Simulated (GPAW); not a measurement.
# Li: how losses change with momentum transfer

Lithium (Li), cubic, space group Im3̄m (No. 229); a = 3.509 Å. GPAW computed the loss function with PBE in the random-phase approximation, with local fields, on 17 × 17 × 17 k-points and with Lorentzian lines of 0.30 eV full width. Each curve belongs to one momentum that the fast electron hands over, and is widened by a Gaussian of 0.8 eV, much as a spectrometer would do.

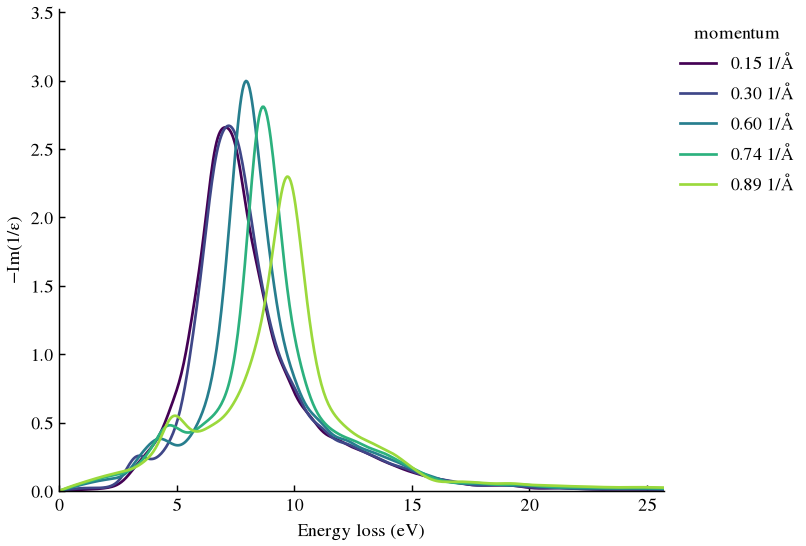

| momentum (1/Å) | highest point (eV) | its height |
| --- | --- | --- |
| 0.15 | 7.1 | 2.66 |
| 0.30 | 7.2 | 2.67 |
| 0.60 | 8.0 | 3.00 |
| 0.74 | 8.7 | 2.81 |
| 0.89 | 9.7 | 2.30 |

The highest point moves up with momentum, from 7.1 to 9.7 eV. Such a step can come from weight that passes from one maximum to another, rather than from one excitation that shifts. The momentum points along a face diagonal of the cube.

The run also holds a curve at 1.04 1/Å, not shown here.

Measured cost of this study's runs, whether or not they are used above (GPAW, PBE, Li, 1 atom, cutoff 500 eV), all on 1 thread of Arm Neoverse V2, shared host:

| run | k-mesh | local-field cutoff | wall time |
| --- | --- | --- | --- |
| SCF | 9×9×9 | – | 2.1 s |
| states at fixed density | 17×17×17 | – | 36 s |
| loss spectrum | 17×17×17 | 50 eV | 45 s |

Each time is that of one step. Some steps read the files of earlier runs, which need not all be listed here.
